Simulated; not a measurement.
Structure data:

```xyz
9
Lattice="2.8816 0.0000 0.0000 -1.4408 2.4955 0.0000 0.0000 0.0000 15.0063" Properties=species:S:1:pos:R:3 pbc="T T T"
Mo    0.0000    1.6637   13.6491
Mo    0.0000    0.0000   11.3614
N     0.0000    0.0000    0.0000
Mo    0.0000    0.0000    3.6449
Mo    1.4408    0.8318    1.3572
N     1.4408    0.8318    5.0021
Mo    1.4408    0.8318    8.6470
Mo    0.0000    1.6637    6.3593
N     0.0000    1.6637   10.0042
```

Interpret the file: composition, symmetry and coordination.

Answer. The structure is one of Mo$_{2}$N. Space group: R-3m (No. 166). Lattice: rhombohedral (trigonal R). Cell content 6 Mo, 3 N; Z = 3. Neighbours within bonding distance: Mo 12 and N 6. Not all metal-metal contacts are counted.

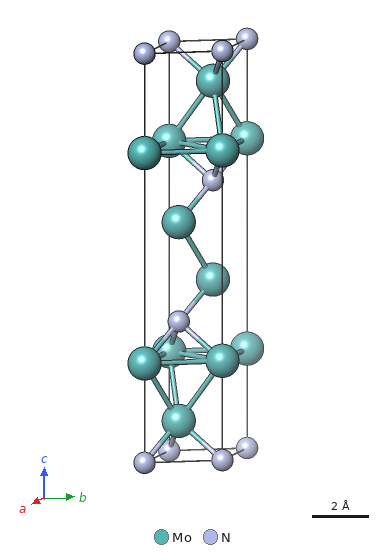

Shown here is a ball-and-stick view of the crystal, taken slightly off an axis. One conventional unit cell is framed, with atoms on its boundary repeated.

The initial geometry was a structure listed in the Materials Project. Earlier steps of the study, as a rule a relaxation of our own, may have changed the cell and positions, so they can lie some per cent off the listed ones. It was the input of a calculation with the program.

Timing: the r2SCAN single point behind this (3 atoms in its input) took 3.7 s of wall time on one thread of Intel Xeon 6975P-C (Granite Rapids), with a peak memory of 0.48 GiB. Launch command: `dft run input.yaml --threads 1 --pin off --max-ram 2560MiB --backend cpu --events-out ev --progress --plain --runs-dir out`. The host was shared with other jobs. The program was a development build.
